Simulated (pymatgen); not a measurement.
# KScMo₂O₈ seen with X-rays and with neutrons

KScMo₂O₈ (space group P3̄m1, No. 164); a = 5.885 Å and c = 7.405 Å (computed by DFT). The two patterns below are simulations from the same structure, for Mo Kα radiation (0.7107 Å) and neutrons of 1.909 Å (without magnetic scattering). The axis Q = 4π sin θ/λ doesn’t depend on the wavelength, so lines of the same planes stand at the same place.

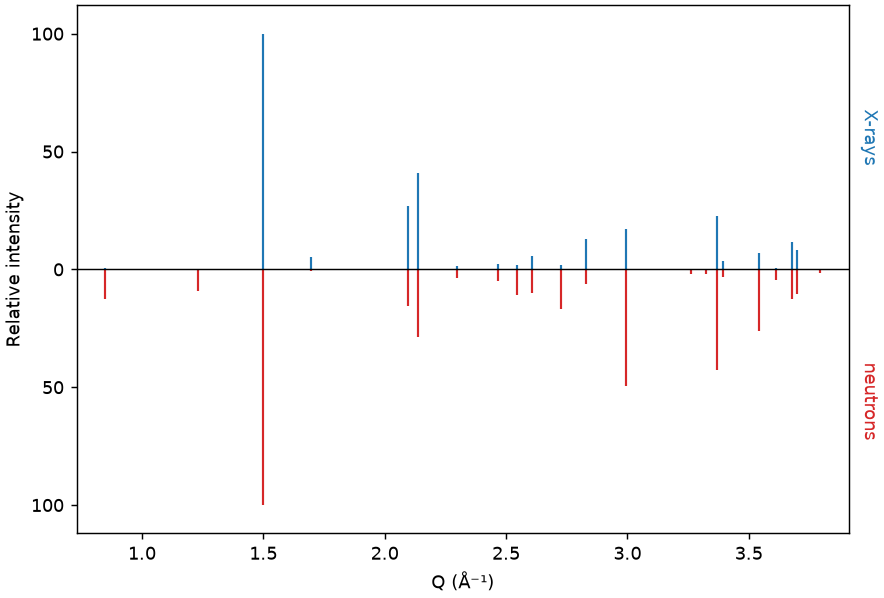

(011), at d = 4.198 Å, is the strongest line with both in the range shown. (022) goes from 17 % with X-rays to 49 % with neutrons. X-rays scatter from electrons, so Mo with 42 of them outweighs O with 8, and the atoms' scattering falls off towards high Q. Neutrons scatter from nuclei, without such a fall-off, and with scattering lengths that have nothing to do with the number of electrons: 6.7 fm for Mo, 12.3 fm for Sc, 3.7 fm for K and 5.8 fm for O. The X-ray pattern was computed with the atoms at rest, the neutron pattern with B factors of 0.3 to 0.7 Å². Both patterns are scaled to their strongest line in the range shown; lines under about 0.5 % are missing. Whether KScMo₂O₈ takes this structure at room conditions isn't tested here.

Measured cost of the runs behind these results (pymatgen, KScMo2O8), all on 1 thread of Intel Xeon 6975P-C (Granite Rapids), shared host:

| run | wall time |
| --- | --- |
| X-ray powder pattern | 1.2 s |
| neutron powder pattern | 1.7 s |
